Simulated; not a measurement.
**C4H4N2 (pyrazine), step by step**

We compute a point of an energy scan (SPW92/LANL2DZ), then a point of an energy scan (SPW92/LANL2DZ), then a point of an energy scan (USPW92/LANL2DZ), then a point of an energy scan (USPW92/LANL2DZ), then a point of an energy scan (USPW92/LANL2DZ) of C4H4N2 (pyrazine). 

Program for the calculation: unnamed code.

**What is known from experiment.**

Pyrazine is a planar aromatic ring with two nitrogen atoms opposite each other, whose lone pairs (n) lie in the ring plane and whose π orbitals extend above and below it.

X-ray absorption of the vapour probes the empty orbitals from the 1s levels. At the carbon K-edge, the ground state has pre-edge peaks at 285.3 eV (1s → 1π*) and 285.8 eV (1s → 2π*), a σ*/Rydberg shoulder near 288.2 eV and a 3π* peak near 289.1 eV [2]. At the nitrogen K-edge, the 1π* and 3π* peaks lie at 398.7 and 402.9 eV [2]. The pre-edge positions come from earlier synchrotron work, to which the energy scale was aligned [2]. The 1π*–3π* separations, 3.8 eV for carbon and 4.2 eV for nitrogen, are unaffected by a uniform offset. A non-relativistic calculation should place the absolute energies too low, by roughly 0.1 eV for carbon and 0.2 eV for nitrogen.

Excitation at 266 nm opens vacancies in the π and n orbitals, giving transient bands assigned with the help of calculated spectra [2]:

- **¹B₂u (ππ*):** C 1s → π at 281.4 eV, seen only in about the first 50 fs [2].
- **¹B₃u (nπ*):** C 1s → π* at 287.2 eV; N 1s → n, 1π* and 3π* near 395.3, 397.6 and 401 eV [2].
- **¹Au (nπ*):** C 1s → π* at 284.2 eV; N 1s → n and 1π* at about 396.4 and 399.5 eV [2].

A carbon 1s → n band centred at 282.2 eV, initially broad, is shared by both nπ* states [2]. These bands belong to moving molecules, so a spectrum computed at one fixed geometry is not their direct counterpart.

The ring mode Q6a in S₁ (¹B₃u) appears as quantum beats in time-resolved photoelectron imaging of a molecular beam. Their Fourier transform gives 560 ± 40 cm⁻¹ for pyrazine-h4 and 550 ± 40 cm⁻¹ for pyrazine-d4, assigned by agreement with the known S₁ frequencies [1]. The difference lies well within the uncertainties and does not determine the isotope shift.

Sources

[1] "Ultrafast Internal Conversion of Aromatic Molecules Studied by Photoelectron Spectroscopy using Sub-20 fs Laser Pulses" (2014, doi:10.3390/molecules19022410)
[2] "Electronic dynamics created at conical intersections and its dephasing in aqueous solution" (2024, doi:10.1038/s41567-024-02703-w)

The runs below aren't set against these values.

## Step 1: The structure to begin with

C4H4N2 has 10 atoms, charge 0, and is taken as a singlet. SMILES: `c1cnccn1`. Geometry: relaxed at PBE0-D4/def2-TZVP.

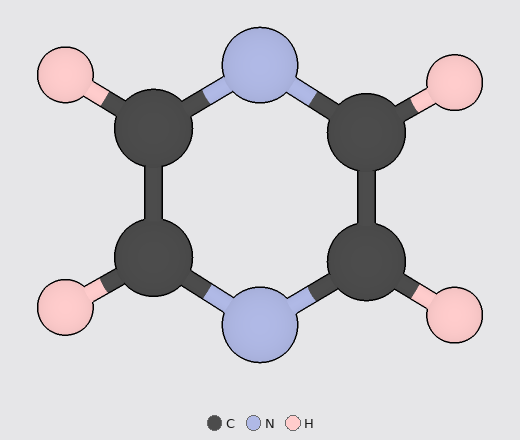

Viewed from a chosen angle; carbon dark grey, nitrogen light blue, hydrogen pink.

## Step 2: A point of an energy scan at SPW92/LANL2DZ (held atoms (10, 5), held distance 1.1405 angstrom) (run 1)

The input, job.yaml:

```yaml
crystal:
  periodic: [false, false, false]
  atoms:
    - symbol: C
      position_ang: [0.476600, -0.947700, -0.800200]
    - symbol: C
      position_ang: [-0.498600, -1.217100, 0.150600]
    - symbol: "N"
      position_ang: [-0.972600, -0.276100, 0.956700]
    - symbol: C
      position_ang: [-0.460000, 0.937500, 0.800700]
    - symbol: C
      position_ang: [0.515200, 1.206900, -0.150000]
    - symbol: N
      position_ang: [0.989300, 0.265900, -0.956100]
    - symbol: H
      position_ang: [0.851400, -1.732600, -1.450700]
    - symbol: H
      position_ang: [-0.905400, -2.218000, 0.262200]
    - symbol: H
      position_ang: [-0.834800, 1.722400, 1.451200]
    - symbol: H
      position_ang: [0.922000, 2.207800, -0.261700]
basis:
  gaussian:
    orbitals: LANL2DZ.json
hamiltonian:
  xc: {name: SPW92}
relax:
  max_steps: 60
  constraints: [{distance: [9, 4], at: 1.1405}]
```

The basis set LANL2DZ is read from a file made from the Basis Set Exchange's data (not shown).

Command:

```console
dft run job.yaml --threads 1 --pin off --max-ram 2610MiB --events-out events.jsonl --progress --plain --runs-dir runs
```

The program printed:

```text
Warning: RAYON_NUM_THREADS=1 ignored (pool sized by the plan → 1); use --threads N
The last accepted step is kept in runs//last_step.txt (removed where the run ends without a failure and the disk answers)
[... 49 lines left out ...]
Total energy: -7128.10125138 eV, -261.9528893875 hartree
[... 10 lines left out ...]
Dipole moment:    -0.000361    -0.004564    -0.001080 e Å
```

Wall time 16 s (1 thread of Arm Neoverse V1, shared host); peak memory 0.12 GiB.

## Step 3: A point of an energy scan at SPW92/LANL2DZ (held atoms (10, 5), held distance 1.3577 angstrom) (run 2)

The input, input.yaml:

```yaml
crystal:
  periodic: [false, false, false]
  atoms:
    - {symbol: C, position_ang: [0.481247, -0.975704, -0.814101]}
    - {symbol: C, position_ang: [-0.506927, -1.248447, 0.149408]}
    - {symbol: "N", position_ang: [-0.985748, -0.282930, 0.968405]}
    - {symbol: C, position_ang: [-0.467897, 0.958200, 0.815825]}
    - {symbol: C, position_ang: [0.520250, 1.229129, -0.148294]}
    - {symbol: N, position_ang: [0.999429, 0.265643, -0.967029]}
    - {symbol: H, position_ang: [0.866375, -1.762676, -1.476219]}
    - {symbol: H, position_ang: [-0.924203, -2.257147, 0.269632]}
    - {symbol: H, position_ang: [-0.852268, 1.745835, 1.477329]}
    - {symbol: H, position_ang: [0.952842, 2.277097, -0.272256]}
basis:
  gaussian: {orbitals: LANL2DZ.json}
hamiltonian: {xc: {name: SPW92}}
relax: {max_steps: 60, constraints: [{distance: [9, 4], at: 1.3577}]}
```

The basis set LANL2DZ is read from a file made from the Basis Set Exchange's data (not shown).

Command:

```console
dft run input.yaml --threads 1 --pin off --max-ram 2610MiB --events-out events.jsonl --progress --plain --runs-dir runs
```

The program printed (excerpt; [...] marks lines left out):

```text
Warning: RAYON_NUM_THREADS=1 ignored (pool sized by the plan → 1); use --threads N
[... 1 set-up line as earlier in the session ...]
[... 49 lines left out ...]
Total energy: -7127.42544985 eV, -261.9280541396 hartree
[... 10 lines left out ...]
Dipole moment:    -0.008301    -0.045270    -0.005731 e Å
```

Run time: 16 s. Hardware: 1 thread of Arm Neoverse V1, shared host; peak memory 0.12 GiB.

## Step 4: A point of an energy scan at USPW92/LANL2DZ (held atoms (10, 5), held distance 1.6293 angstrom) (run 3)

The input, in.yaml:

```yaml
basis:
  gaussian:
    orbitals: LANL2DZ.json
crystal:
  periodic: [false, false, false]
  atoms:
    - {symbol: C, position_ang: [0.474110, -0.997076, -0.813303]}
    - {symbol: C, position_ang: [-0.513921, -1.267515, 0.150719]}
    - {symbol: N, position_ang: [-0.992272, -0.300661, 0.969691]}
    - {symbol: C, position_ang: [-0.476735, 0.942210, 0.820256]}
    - {symbol: C, position_ang: [0.510505, 1.200207, -0.147258]}
    - {symbol: N, position_ang: [0.990430, 0.247418, -0.963307]}
    - {symbol: H, position_ang: [0.860345, -1.782500, -1.476252]}
    - {symbol: H, position_ang: [-0.931948, -2.275554, 0.271975]}
    - {symbol: H, position_ang: [-0.858259, 1.732136, 1.479142]}
    - {symbol: H, position_ang: [1.020846, 2.450335, -0.288965]}
relax:
  max_steps: 60
  constraints: [{distance: [9, 4], at: 1.6293}]
hamiltonian:
  xc: {name: SPW92}
magnetization:
  spin_polarized: true
```

The basis set LANL2DZ is read from a file made from the Basis Set Exchange's data (not shown).

Command:

```console
dft run in.yaml --threads 1 --pin off --max-ram 2610MiB --events-out events.jsonl --progress --plain --runs-dir runs
```

The program printed (excerpt; [...] marks lines left out):

```text
Warning: RAYON_NUM_THREADS=1 ignored (pool sized by the plan → 1); use --threads N
[... 1 set-up line as earlier in the session ...]
[... 56 lines left out ...]
Total energy: -7126.20186750 eV, -261.8830883174 hartree
[... 10 lines left out ...]
Dipole moment:    -0.032334    -0.135958    -0.009356 e Å
```

Wall time 22 s (1 thread of Arm Neoverse V1, shared host); peak memory 0.14 GiB.

## Step 5: A point of an energy scan at USPW92/LANL2DZ (held atoms (10, 5), held distance 1.9551 angstrom) (run 4)

The input, molecule.yaml:

```yaml
crystal:
  periodic: [false, false, false]
  atoms:
    - {symbol: C, position_ang: [0.465447, -1.026767, -0.813834]}
    - {symbol: C, position_ang: [-0.521984, -1.291872, 0.151753]}
    - {symbol: N, position_ang: [-0.998019, -0.321500, 0.969161]}
    - {symbol: C, position_ang: [-0.486516, 0.923678, 0.824426]}
    - {symbol: C, position_ang: [0.500001, 1.163606, -0.147511]}
    - {symbol: "N", position_ang: [0.976056, 0.223336, -0.955622]}
    - {symbol: H, position_ang: [0.853650, -1.809508, -1.478213]}
    - {symbol: H, position_ang: [-0.942587, -2.298076, 0.276376]}
    - {symbol: H, position_ang: [-0.864384, 1.716385, 1.480259]}
    - {symbol: H, position_ang: [1.101438, 2.669718, -0.304095]}
basis:
  gaussian: {orbitals: LANL2DZ.json}
magnetization: {spin_polarized: true}
hamiltonian: {xc: {name: SPW92}}
relax: {max_steps: 60, constraints: [{distance: [9, 4], at: 1.9551}]}
```

The basis set LANL2DZ is read from a file made from the Basis Set Exchange's data (not shown).

Command:

```console
dft run molecule.yaml --threads 1 --pin off --max-ram 2610MiB --events-out events.jsonl --progress --plain --runs-dir runs
```

The program printed (excerpt; [...] marks lines left out):

```text
Warning: RAYON_NUM_THREADS=1 ignored (pool sized by the plan → 1); use --threads N
[... 1 set-up line as earlier in the session ...]
[... 64 lines left out ...]
Total energy: -7124.89673469 eV, -261.8351255715 hartree
[... 10 lines left out ...]
Dipole moment:    -0.075338    -0.283289    -0.010709 e Å
```

Run time: 26 s. Hardware: 1 thread of Arm Neoverse V1, shared host; peak memory 0.14 GiB.

## Step 6: A point of an energy scan at USPW92/LANL2DZ (held atoms (10, 5), held distance 2.3896 angstrom) (run 5)

The input, input.yaml:

```yaml
crystal:
  periodic: [false, false, false]
  atoms:
    - {symbol: C, position_ang: [0.455707, -1.065984, -0.815947]}
    - {symbol: C, position_ang: [-0.531816, -1.321667, 0.152351]}
    - {symbol: "N", position_ang: [-1.002439, -0.345497, 0.966075]}
    - {symbol: C, position_ang: [-0.496158, 0.902410, 0.827951]}
    - {symbol: C, position_ang: [0.489770, 1.123804, -0.149710]}
    - {symbol: "N", position_ang: [0.955437, 0.190690, -0.944299]}
    - {symbol: H, position_ang: [0.845876, -1.846236, -1.481112]}
    - {symbol: H, position_ang: [-0.956405, -2.325423, 0.281946]}
    - {symbol: H, position_ang: [-0.870909, 1.696857, 1.481540]}
    - {symbol: H, position_ang: [1.194040, 2.940047, -0.316096]}
basis:
  gaussian:
    orbitals: LANL2DZ.json
relax:
  max_steps: 60
  constraints: [{distance: [9, 4], at: 2.3896}]
hamiltonian:
  xc: {name: SPW92}
magnetization:
  spin_polarized: true
```

The basis set LANL2DZ is read from a file made from the Basis Set Exchange's data (not shown).

Command:

```console
dft run input.yaml --threads 1 --pin off --max-ram 2610MiB --events-out events.jsonl --progress --plain --runs-dir runs
```

The program printed (excerpt; [...] marks lines left out):

```text
Warning: RAYON_NUM_THREADS=1 ignored (pool sized by the plan → 1); use --threads N
[... 1 set-up line as earlier in the session ...]
[... 67 lines left out ...]
Total energy: -7123.66723725 eV, -261.7899423739 hartree
[... 10 lines left out ...]
Dipole moment:    -0.126312    -0.446306    -0.008949 e Å
```

It took 38 s on 1 thread of Arm Neoverse V1, shared host; peak memory 0.15 GiB.

## Step 7: Outcome

```
                            quantity          value
  run 1, SPW92/LANL2DZ: total energy  -261.95289 Eh
 run 1, SPW92/LANL2DZ: dipole moment         0.02 D
  run 2, SPW92/LANL2DZ: total energy  -261.92805 Eh
 run 2, SPW92/LANL2DZ: dipole moment         0.22 D
 run 3, USPW92/LANL2DZ: total energy  -261.88309 Eh
run 3, USPW92/LANL2DZ: dipole moment         0.67 D
 run 4, USPW92/LANL2DZ: total energy  -261.83513 Eh
run 4, USPW92/LANL2DZ: dipole moment         1.41 D
 run 5, USPW92/LANL2DZ: total energy  -261.78994 Eh
run 5, USPW92/LANL2DZ: dipole moment         2.23 D
         run 5, USPW92/LANL2DZ: ⟨S²⟩          0.182
```

Mulliken charges (run 1, SPW92/LANL2DZ) run from -0.28 on C1 to +0.26 on H9. Mulliken charges (run 2, SPW92/LANL2DZ) run from -0.29 on C4 to +0.26 on H9; they depend strongly on the basis. Mulliken charges (run 3, USPW92/LANL2DZ) run from -0.30 on C4 to +0.27 on H9. ⟨S²⟩ (run 5, USPW92/LANL2DZ) is 0.18 where a pure singlet has 0.00: the reference is spin-contaminated.
